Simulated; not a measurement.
# SiH₄ (singlet): wave-function methods side by side at scale of all distances = 1.743, cc-pVDZ

Aim: climb from Hartree-Fock through coupled cluster and multireference methods for SiH₄ (singlet) at one geometry and basis, and see what each rung misses.

The runs use an electronic-structure code, Gaussian basis; cc-pVDZ, core rule «outside noble gas», up to 5 orbitals frozen.

To be run: UHF; CCSD(T) on RHF; CCSD(T) on UHF; BCCD(T) on RHF; CISD; CCSDT(Q) on RHF; CCSDT(Q) on UHF; CASSCF and MRCISD+Q, 2 electrons in 2 orbitals; CASSCF and NEVPT2, 2 electrons in 2 orbitals; CASSCF and MRCISD+Q, 8 electrons in 8 orbitals; CASSCF and NEVPT4(SD), 8 electrons in 8 orbitals; CASSCF and NEVPT2, 8 electrons in 8 orbitals.

17 further runs of the same task are left out: 1 for a known fault of the program, 12 that didn't finish, 4 set aside as unsound or not needed.

### Step 1. What is computed

The geometry derives from a PBE0/def2-TZVP stationary point (not a proven minimum). All distances are scaled together.

5 atoms, charge 0, spin multiplicity 1.

Atoms are counted from 1 here; the program's logs count them from 0.

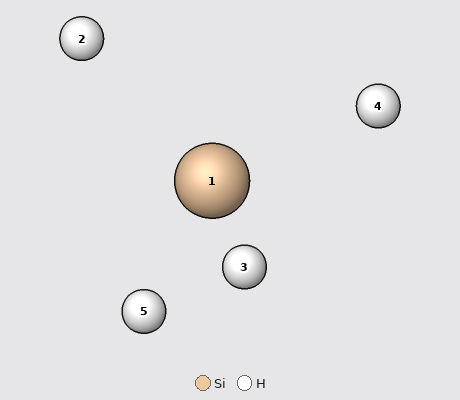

The geometry (silicon light orange, hydrogen white); atoms are numbered from 1 in the order of the file.

In the tables R marks a restricted determinant and U an unrestricted one; 'valence' is the active space of 8 electrons in 8 orbitals; 'pair' is the active space of 2 electrons in 2 orbitals; energies count from the table's Hartree-Fock row.

### Step 2. UHF

Contents of in.yaml:

```yaml
crystal:
  periodic: [false, false, false]
  atoms:
    - {symbol: Si, position_ang: [0.000000, 0.000000, 0.000000]}
    - {symbol: H, position_ang: [1.491747, 1.496793, 1.493456]}
    - {symbol: H, position_ang: [-1.498197, -1.489261, 1.494527]}
    - {symbol: H, position_ang: [-1.489795, 1.491197, -1.500983]}
    - {symbol: H, position_ang: [1.496246, -1.498728, -1.487000]}
basis:
  gaussian: {orbitals: cc-pVDZ}
magnetization: {spin_polarized: true, initial_magnetization: 0}
hamiltonian: {xc: hf}
output: {orbitals: {seedname: orbitals}}
```

Run with:

```console
$ dft run in.yaml --threads 1 --pin off --events-out ev --progress --plain --max-ram 2393MiB
```

The log of the run:

```text
Functional definition: HF
  name "HF"
  cite "Fock, Z. Phys. 61, 126 (1930) doi:10.1007/BF01340294"
  parent pbe
  exchange = exact_x
  correlation = 0
361 factors; integrals over basis functions are off by at most 9.5e-4 eV
mean field evaluation 1: about -7910.4677 eV, gradient 7.3e0 eV
mean field evaluation 2: about -7910.4799 eV, gradient 7.3e0 eV
mean field evaluation 4: about -7911.2359 eV, gradient 7.8e-1 eV
mean field evaluation 8: about -7911.2522 eV, gradient 5.5e-4 eV
mean field evaluation 16: about -7911.3530 eV, gradient 7.8e-1 eV
mean field evaluation 32: about -7914.8952 eV, gradient 5.7e-2 eV
mean field evaluation 64: about -7915.0422 eV, gradient 1.0e-1 eV
mean field evaluation 96: about -7915.0348 eV, gradient 2.2e-1 eV
mean field evaluation 128: about -7914.0717 eV, gradient 1.1e0 eV
mean field evaluation 160: about -7912.8621 eV, gradient 6.3e0 eV
mean field evaluation 192: about -7914.3235 eV, gradient 1.0e0 eV
mean field evaluation 224: about -7909.8016 eV, gradient 7.5e0 eV
mean field evaluation 256: about -7901.1817 eV, gradient 2.1e1 eV
mean field evaluation 288: about -7912.9527 eV, gradient 6.8e0 eV
mean field -7915.04316455 eV, -290.8724712884 hartree, gradient 1.7e-5 eV, S^2 2.408764; 11 other end points of the search recorded, 0 dependent functions left out
reference -7915.04316455 eV, -290.8724712884 hartree; 9, 9 occupied and 29, 29 virtual orbitals, 361 factors
Total energy: -7915.04316455 eV, -290.8724712884 hartree
```

Wall time 1.2 s (1 thread of Intel Xeon Platinum 8488C, shared host).

From the report: ⟨S²⟩ of the determinant 2.409 (pure singlet: 0.00). The determinant is far from a pure spin state, so its energy mixes those of several spin states (harmless only where they are near-degenerate, as at dissociation).

The unrestricted solution breaks the spin symmetry, so the restricted determinant is unstable here.

### Step 3. CCSD(T) on RHF

in.yaml, as its differences from that of step 2:

```diff
@@ -10,4 +10,3 @@
   gaussian: {orbitals: cc-pVDZ}
-magnetization: {spin_polarized: true, initial_magnetization: 0}
-hamiltonian: {xc: hf}
-output: {orbitals: {seedname: orbitals}}
+magnetization: {spin_polarized: false}
+correlation: {method: ccsd_t, electrons: outside_noble_gas}
```

Same command.

The log of the run, shortened:

```text
Functional definition: HF
  name "HF"
  cite "Fock, Z. Phys. 61, 126 (1930) doi:10.1007/BF01340294"
  parent pbe
[...]
361 factors; integrals over basis functions are off by at most 9.5e-4 eV
[...]
mean field -7911.25219838 eV, -290.7331558511 hartree, gradient 1.1e-6 eV, S^2 0.000000; 0 other end points of the search recorded, 0 dependent functions left out; unrestricted orbitals would lower it
[...]
unrestricted determinant -7915.04316455 eV, -290.8724712883 hartree, S^2 2.4088
5 core orbitals not correlated: weight in the atoms' cores, before any rotation towards them, 1.000 or more for the frozen orbitals, at most 0.000 for the correlated occupied ones
reference -7911.25219838 eV, -290.7331558511 hartree; 4, 4 occupied and 29, 29 virtual orbitals, 361 factors
second order -4.58935020 eV of doubles, -0.00000000 eV of singles
cycle   1  -5.59308959 eV  change    -1.0e0 eV  update   1.8e-1
[...]
cycle  12  -6.60754878 eV  change    5.8e-6 eV  update   3.5e-6
perturbative correction -0.61254168 eV, -0.0225104915 hartree
WARN: the results are in doubt because among natural orbitals full CI differs from the method by -0.174 eV
Total energy: -7918.47228884 eV, -290.9984892816 hartree
In doubt: among natural orbitals full CI differs from the method by -0.174 eV
```

Wall time 0.94 s (1 thread of Intel Xeon Platinum 8488C, shared host).

From the report: correlation -7.2201 eV; T1 0.033; largest double amplitude 0.21. Mind the lines of doubt at the end of the log.

### Step 4. CCSD(T) on UHF

in.yaml, as its differences from that of step 3:

```diff
@@ -10,3 +10,3 @@
   gaussian: {orbitals: cc-pVDZ}
-magnetization: {spin_polarized: false}
+magnetization: {spin_polarized: true, initial_magnetization: 0}
 correlation: {method: ccsd_t, electrons: outside_noble_gas}
```

The command is unchanged.

The log of the run, shortened:

```text
Functional definition: HF
  name "HF"
  cite "Fock, Z. Phys. 61, 126 (1930) doi:10.1007/BF01340294"
  parent pbe
[...]
361 factors; integrals over basis functions are off by at most 9.5e-4 eV
[...]
mean field -7915.04316460 eV, -290.8724712903 hartree, gradient 1.5e-6 eV, S^2 2.408764; 24 other end points of the search recorded, 0 dependent functions left out
determinant -7915.04316460 eV, -290.8724712903 hartree, with singles and doubles -7917.76974466 eV, -290.9726712590 hartree
determinant -7914.89441693 eV, -290.8670049142 hartree, with singles and doubles -7917.83072995 eV, -290.9749124271 hartree
determinant -7914.08709427 eV, -290.8373363536 hartree, with singles and doubles -7916.53927825 eV, -290.9274524526 hartree
determinant -7913.29326910 eV, -290.8081638165 hartree, with singles and doubles -7916.59425398 eV, -290.9294727734 hartree
[...]
determinant -7914.89441693 eV, -290.8670049142 hartree, with singles and doubles -7918.05214126 eV, -290.9830491428 hartree
determinant -7912.67363211 eV, -290.7853925773 hartree, with singles and doubles -7917.97958021 eV, -290.9803825732 hartree
5 core orbitals not correlated: weight in the atoms' cores, before any rotation towards them, 1.000 or more for the frozen orbitals, at most 0.000 for the correlated occupied ones
reference -7914.89441693 eV, -290.8670049142 hartree; 4, 4 occupied and 29, 29 virtual orbitals, 361 factors
second order -1.50279139 eV of doubles, -0.00000000 eV of singles
cycle   1  -3.15772552 eV  change   -1.2e-6 eV  update   3.4e-6
[...]
cycle   5  -3.15774023 eV  change   -2.9e-6 eV  update   8.0e-7
perturbative correction -0.30492603 eV, -0.0112058248 hartree
WARN: the results are in doubt because among natural orbitals full CI differs from the method by -0.254 eV
Total energy: -7918.35708319 eV, -290.9942555519 hartree
In doubt: among natural orbitals full CI differs from the method by -0.254 eV
```

It took 3.3 s on 1 thread of Intel Xeon Platinum 8488C, shared host.

From the report: ⟨S²⟩ of the determinant 2.351 (pure singlet: 0.00); correlation -3.4627 eV; T1 0.135; largest double amplitude 0.19. The determinant is far from a pure spin state, so its energy mixes those of several spin states (harmless only where they are near-degenerate, as at dissociation). The program marks this result as in doubt; its last lines say why.

### Step 5. BCCD(T) on RHF

in.yaml, as its differences from that of step 4:

```diff
@@ -10,3 +10,3 @@
   gaussian: {orbitals: cc-pVDZ}
-magnetization: {spin_polarized: true, initial_magnetization: 0}
-correlation: {method: ccsd_t, electrons: outside_noble_gas}
+magnetization: {spin_polarized: false}
+correlation: {method: bccd_t, electrons: outside_noble_gas}
```

Same command.

The log of the run, shortened:

```text
Functional definition: HF
  name "HF"
  cite "Fock, Z. Phys. 61, 126 (1930) doi:10.1007/BF01340294"
  parent pbe
[...]
361 factors; integrals over basis functions are off by at most 9.5e-4 eV
[...]
mean field -7911.25219838 eV, -290.7331558511 hartree, gradient 1.1e-6 eV, S^2 0.000000; 0 other end points of the search recorded, 0 dependent functions left out; unrestricted orbitals would lower it
[...]
unrestricted determinant -7915.04316455 eV, -290.8724712883 hartree, S^2 2.4088
5 core orbitals not correlated: weight in the atoms' cores, before any rotation towards them, 1.000 or more for the frozen orbitals, at most 0.000 for the correlated occupied ones
reference -7911.25219838 eV, -290.7331558511 hartree; 4, 4 occupied and 29, 29 virtual orbitals, 361 factors
second order -4.58935020 eV of doubles, -0.00000000 eV of singles
cycle   1  -5.63908007 eV  change    -1.0e0 eV  update   1.8e-1
[...]
cycle  12  -6.56372147 eV  change    1.4e-6 eV  update   4.9e-6
perturbative correction -0.67430523 eV, -0.0247802603 hartree
WARN: the results are in doubt because among natural orbitals full CI differs from the method by -0.172 eV
Total energy: -7918.49022509 eV, -290.9991484265 hartree
In doubt: among natural orbitals full CI differs from the method by -0.172 eV
```

Wall time 0.97 s (1 thread of Intel Xeon Platinum 8488C, shared host).

From the report: correlation -7.2380 eV; largest double amplitude 0.21. Mind the lines of doubt at the end of the log.

### Step 6. CISD

in.yaml, as its differences from that of step 5:

```diff
@@ -10,3 +10,2 @@
   gaussian: {orbitals: cc-pVDZ}
-magnetization: {spin_polarized: false}
-correlation: {method: bccd_t, electrons: outside_noble_gas}
+correlation: {active_space: {ras: {orbitals: [4, 0, 29], electrons: 8, max_holes: 2, max_particles: 2}, fixed_orbitals: true}}
```

The command is unchanged.

The log of the run:

```text
Functional definition: HF
  name "HF"
  cite "Fock, Z. Phys. 61, 126 (1930) doi:10.1007/BF01340294"
  parent pbe
  exchange = exact_x
  correlation = 0
361 factors; integrals over basis functions are off by at most 9.5e-4 eV
mean field evaluation 1: about -7910.4747 eV, gradient 1.0e1 eV
mean field evaluation 2: about -7910.4745 eV, gradient 1.0e1 eV
mean field evaluation 4: about -7911.2360 eV, gradient 1.1e0 eV
mean field evaluation 8: about -7911.2522 eV, gradient 4.4e-4 eV
mean field -7911.25219838 eV, -290.7331558511 hartree, gradient 1.1e-6 eV, S^2 0.000000; 0 other end points of the search recorded, 0 dependent functions left out
reference -7911.25219838 eV, -290.7331558511 hartree; 9, 9 occupied and 29, 29 virtual orbitals, 361 factors
state -7916.80993977 eV, -290.9373990799 hartree
Total energy: -7916.80993977 eV, -290.9373990799 hartree
```

Run time: 0.51 s. Hardware: 1 thread of Intel Xeon Platinum 8488C, shared host.

From the report: 4,835 determinants.

### Step 7. CCSDT(Q) on RHF

in.yaml, as its differences from that of step 6:

```diff
@@ -10,2 +10,3 @@
   gaussian: {orbitals: cc-pVDZ}
-correlation: {active_space: {ras: {orbitals: [4, 0, 29], electrons: 8, max_holes: 2, max_particles: 2}, fixed_orbitals: true}}
+magnetization: {spin_polarized: false}
+correlation: {method: ccsdt_q, electrons: outside_noble_gas}
```

The command is unchanged.

The log of the run, shortened:

```text
Functional definition: HF
  name "HF"
  cite "Fock, Z. Phys. 61, 126 (1930) doi:10.1007/BF01340294"
  parent pbe
[...]
677 factors; integrals over basis functions are off by at most 1.1e-7 eV
[...]
mean field -7911.25217840 eV, -290.7331551169 hartree, gradient 1.1e-6 eV, S^2 0.000000; 0 other end points of the search recorded, 0 dependent functions left out; unrestricted orbitals would lower it
[...]
unrestricted determinant -7915.04318587 eV, -290.8724720719 hartree, S^2 2.4088
5 core orbitals not correlated: weight in the atoms' cores, before any rotation towards them, 1.000 or more for the frozen orbitals, at most 0.000 for the correlated occupied ones
reference -7911.25217840 eV, -290.7331551169 hartree; 4, 4 occupied and 29, 29 virtual orbitals, 677 factors
second order -4.58951190 eV of doubles, -0.00000000 eV of singles
cycle   1  -5.59316484 eV  change    -1.0e0 eV  update   1.9e-1
[...]
cycle  20  -7.39547315 eV  change    4.6e-8 eV  update   1.2e-7
perturbative correction -0.10568056 eV, -0.0038836889 hartree
Total energy: -7918.75333211 eV, -291.0088174314 hartree
```

Wall time 2.1 s (1 thread of Intel Xeon Platinum 8488C, shared host).

From the report: correlation -7.5012 eV; T1 0.037; largest double amplitude 0.25.

### Step 8. CCSDT(Q) on UHF

in.yaml, as its differences from that of step 7:

```diff
@@ -10,3 +10,3 @@
   gaussian: {orbitals: cc-pVDZ}
-magnetization: {spin_polarized: false}
+magnetization: {spin_polarized: true, initial_magnetization: 0}
 correlation: {method: ccsdt_q, electrons: outside_noble_gas}
```

Same command.

The log of the run, shortened:

```text
Functional definition: HF
  name "HF"
  cite "Fock, Z. Phys. 61, 126 (1930) doi:10.1007/BF01340294"
  parent pbe
[...]
677 factors; integrals over basis functions are off by at most 1.1e-7 eV
[...]
mean field -7915.04318588 eV, -290.8724720720 hartree, gradient 1.6e-6 eV, S^2 2.408766; 21 other end points of the search recorded, 0 dependent functions left out
determinant -7915.04318588 eV, -290.8724720720 hartree, with singles and doubles -7917.76919432 eV, -290.9726510347 hartree
determinant -7914.89444779 eV, -290.8670060480 hartree, with singles and doubles -7917.83990631 eV, -290.9752496521 hartree
determinant -7914.08713043 eV, -290.8373376824 hartree, with singles and doubles -7916.53937758 eV, -290.9274561028 hartree
determinant -7913.29329875 eV, -290.8081649064 hartree, with singles and doubles -7916.59413014 eV, -290.9294682224 hartree
[...]
determinant -7915.04318588 eV, -290.8724720720 hartree, with singles and doubles -7917.93847066 eV, -290.9788718252 hartree
determinant -7914.89444779 eV, -290.8670060480 hartree, with singles and doubles -7918.05214687 eV, -290.9830493489 hartree
determinant -7912.67363403 eV, -290.7853926479 hartree, with singles and doubles -7917.97961940 eV, -290.9803840135 hartree
5 core orbitals not correlated: weight in the atoms' cores, before any rotation towards them, 1.000 or more for the frozen orbitals, at most 0.000 for the correlated occupied ones
reference -7914.89444779 eV, -290.8670060480 hartree; 4, 4 occupied and 29, 29 virtual orbitals, 677 factors
second order -1.50281267 eV of doubles, -0.00000000 eV of singles
cycle   1  -1.94258586 eV  change   -4.4e-1 eV  update   8.9e-2
[...]
cycle  40  -3.77413252 eV  change    2.1e-8 eV  update   1.6e-7
perturbative correction -0.09616600 eV, -0.0035340354 hartree
Total energy: -7918.76474630 eV, -291.0092368952 hartree
```

Wall time 16 s (1 thread of Intel Xeon Platinum 8488C, shared host).

From the report: ⟨S²⟩ of the determinant 2.351 (pure singlet: 0.00); correlation -3.8703 eV; T1 0.192; largest double amplitude 0.34. The determinant is far from a pure spin state, so its energy mixes those of several spin states (harmless only where they are near-degenerate, as at dissociation).

### Step 9. CASSCF and MRCISD+Q, 2 electrons in 2 orbitals

in.yaml, as its differences from that of step 8:

```diff
@@ -10,3 +10,2 @@
   gaussian: {orbitals: cc-pVDZ}
-magnetization: {spin_polarized: true, initial_magnetization: 0}
-correlation: {method: ccsdt_q, electrons: outside_noble_gas}
+correlation: {method: fic_mrcisd_q, electrons: outside_noble_gas, active_space: {window: {electrons: 2, orbitals: 2}}}
```

Same command.

The log of the run, shortened:

```text
Functional definition: HF
  name "HF"
  cite "Fock, Z. Phys. 61, 126 (1930) doi:10.1007/BF01340294"
  parent pbe
[...]
361 factors; integrals over basis functions are off by at most 9.5e-4 eV
[...]
mean field -7911.25219838 eV, -290.7331558511 hartree, gradient 1.1e-6 eV, S^2 0.000000; 0 other end points of the search recorded, 0 dependent functions left out; unrestricted orbitals would lower it
reference -7911.25219838 eV, -290.7331558511 hartree; 9, 9 occupied and 29, 29 virtual orbitals, 361 factors
state -7913.12366795 eV, -290.8019310892 hartree
contracted CI cycle   1: correlation 0.00000000 eV, 0.0000000000 hartree, residual 1.13e1 eV
contracted CI cycle   2: correlation -3.69254491 eV, -0.1356985226 hartree, residual 3.28e0 eV
contracted CI cycle   3: correlation -4.10018580 eV, -0.1506790489 hartree, residual 1.67e0 eV
[...]
contracted CI cycle   6: correlation -4.19396831 eV, -0.1541254927 hartree, residual 1.10e-1 eV
contracted CI cycle   7: correlation -4.19452339 eV, -0.1541458914 hartree, residual 5.39e-2 eV
contracted CI cycle   8: correlation -4.19463245 eV, -0.1541498991 hartree, residual 2.62e-2 eV
contracted CI cycle   9: correlation -4.19465213 eV, -0.1541506225 hartree, residual 9.68e-3 eV
contracted CI cycle  10: correlation -4.19465552 eV, -0.1541507472 hartree, residual 4.03e-3 eV
contracted CI cycle  11: correlation -4.19465613 eV, -0.1541507697 hartree, residual 1.92e-3 eV
contracted CI cycle  12: correlation -4.19465625 eV, -0.1541507739 hartree, residual 7.87e-4 eV
contracted CI cycle  13: correlation -4.19465627 eV, -0.1541507747 hartree, residual 3.99e-4 eV
contracted CI cycle  14: correlation -4.19465628 eV, -0.1541507749 hartree, residual 1.93e-4 eV
state -7913.12366795 eV, -290.8019310892 hartree; corrected -7918.43831518 eV, -290.9972407726 hartree
Total energy: -7918.43831518 eV, -290.9972407726 hartree
```

Wall time 0.51 s (1 thread of Intel Xeon Platinum 8488C, shared host).

From the report: 4 determinants; active occupations 1.30, 0.70.

### Step 10. CASSCF and NEVPT2, 2 electrons in 2 orbitals

in.yaml, as its differences from that of step 9:

```diff
@@ -10,2 +10,2 @@
   gaussian: {orbitals: cc-pVDZ}
-correlation: {method: fic_mrcisd_q, electrons: outside_noble_gas, active_space: {window: {electrons: 2, orbitals: 2}}}
+correlation: {method: sc_nevpt2, electrons: outside_noble_gas, active_space: {window: {electrons: 2, orbitals: 2}}}
```

Launched as before.

The log of the run:

```text
Functional definition: HF
  name "HF"
  cite "Fock, Z. Phys. 61, 126 (1930) doi:10.1007/BF01340294"
  parent pbe
  exchange = exact_x
  correlation = 0
361 factors; integrals over basis functions are off by at most 9.5e-4 eV
mean field evaluation 1: about -7910.4747 eV, gradient 1.0e1 eV
mean field evaluation 2: about -7910.4745 eV, gradient 1.0e1 eV
mean field evaluation 4: about -7911.2360 eV, gradient 1.1e0 eV
mean field evaluation 8: about -7911.2522 eV, gradient 4.4e-4 eV
mean field -7911.25219838 eV, -290.7331558511 hartree, gradient 1.1e-6 eV, S^2 0.000000; 0 other end points of the search recorded, 0 dependent functions left out; unrestricted orbitals would lower it
reference -7911.25219838 eV, -290.7331558511 hartree; 9, 9 occupied and 29, 29 virtual orbitals, 361 factors
state -7913.12366795 eV, -290.8019310892 hartree
state -7913.12366795 eV, -290.8019310892 hartree; corrected -7916.24564303 eV, -290.9166615574 hartree
Total energy: -7916.24564303 eV, -290.9166615574 hartree
```

Wall time 0.27 s (1 thread of Intel Xeon Platinum 8488C, shared host).

From the report: 4 determinants; active occupations 1.30, 0.70.

### Step 11. CASSCF and MRCISD+Q, 8 electrons in 8 orbitals

in.yaml, as its differences from that of step 10:

```diff
@@ -10,2 +10,2 @@
   gaussian: {orbitals: cc-pVDZ}
-correlation: {method: sc_nevpt2, electrons: outside_noble_gas, active_space: {window: {electrons: 2, orbitals: 2}}}
+correlation: {method: fic_mrcisd_q, electrons: outside_noble_gas, active_space: {window: {electrons: 8, orbitals: 8}, shells: [{species: H, l: s, shell: 1}, {species: Si, l: s, shell: 3}, {species: Si, l: p, shell: 3}]}}
```

Same command.

The log of the run, shortened:

```text
Functional definition: HF
  name "HF"
  cite "Fock, Z. Phys. 61, 126 (1930) doi:10.1007/BF01340294"
  parent pbe
[...]
677 factors; integrals over basis functions are off by at most 1.1e-7 eV
[...]
mean field -7911.25217840 eV, -290.7331551169 hartree, gradient 1.1e-6 eV, S^2 0.000000; 0 other end points of the search recorded, 0 dependent functions left out; unrestricted orbitals would lower it
reference -7911.25217840 eV, -290.7331551169 hartree; 9, 9 occupied and 29, 29 virtual orbitals, 677 factors
state -7917.13613001 eV, -290.9493863504 hartree
contracted CI cycle   1: correlation 0.00000000 eV, 0.0000000000 hartree, residual 7.87e0 eV
contracted CI cycle   2: correlation -1.47819132 eV, -0.0543225292 hartree, residual 1.62e0 eV
contracted CI cycle   3: correlation -1.53981725 eV, -0.0565872401 hartree, residual 3.59e-1 eV
contracted CI cycle   4: correlation -1.54263456 eV, -0.0566907745 hartree, residual 7.64e-2 eV
contracted CI cycle   5: correlation -1.54275423 eV, -0.0566951724 hartree, residual 1.81e-2 eV
contracted CI cycle   6: correlation -1.54276124 eV, -0.0566954297 hartree, residual 4.08e-3 eV
contracted CI cycle   7: correlation -1.54276157 eV, -0.0566954420 hartree, residual 8.97e-4 eV
state -7917.13613001 eV, -290.9493863504 hartree; corrected -7918.74861839 eV, -291.0086442053 hartree
Total energy: -7918.74861839 eV, -291.0086442053 hartree
Checks for a lower state left out: starts, orbital_swaps
```

Wall time 3 s (1 thread of Intel Xeon Platinum 8488C, shared host).

From the report: 1,284 determinants; active occupations 1.94, 1.66, 1.66, 1.66, 0.52, 0.18, 0.18, 0.18.

[end of part 1 of 2]
